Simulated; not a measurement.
# Neighbours in La, shell by shell

La, tetragonal, space group I4/mmm (No. 139); a = 3.568 Å and c = 5.017 Å. The picture shows the structure after relaxing cell and atoms with LDA.

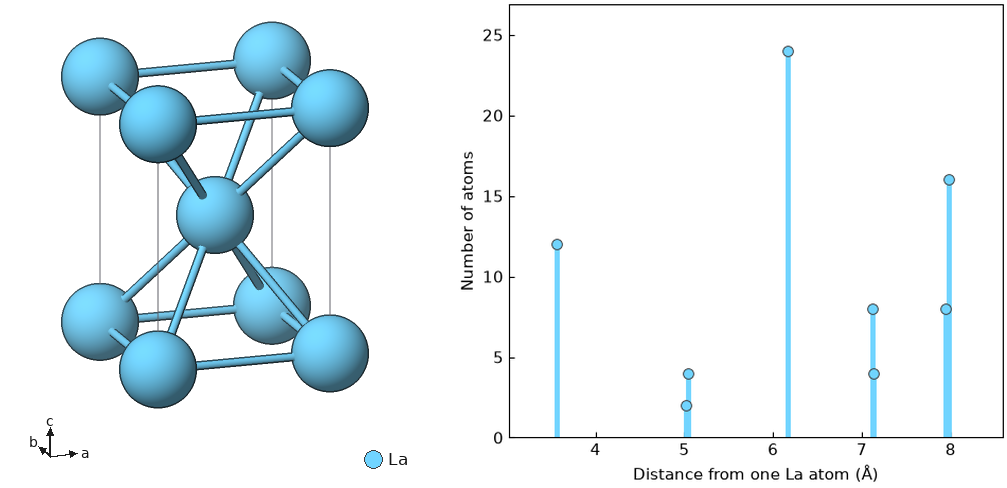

Counting outward from one La, the atoms come in shells: 12 La at 3.56 Å, 2 La at 5.02 Å, 4 La at 5.05 Å and 24 La at 6.17 Å. A pair distribution function has its peaks at these distances, each broadened by the atoms' motion.

| distance (Å) | element | atoms |
| --- | --- | --- |
| 3.561 | La | 12 |
| 5.017 | La | 2 |
| 5.046 | La | 4 |
| 6.168 | La | 24 |
| 7.116 | La | 8 |
| 7.136 | La | 4 |
| 7.937 | La | 8 |
| 7.976 | La | 16 |

The run says nothing on whether this crystal structure is the stable one.

The underlying crystal structure is not the ambient form of La, or its cell was measured under non-ambient conditions.

Run time: 10 s on 4 threads of Arm Neoverse V2, shared host (cell relaxation, LDA, La, 2 atoms, k-mesh 12×12×8, cutoff 420 eV).
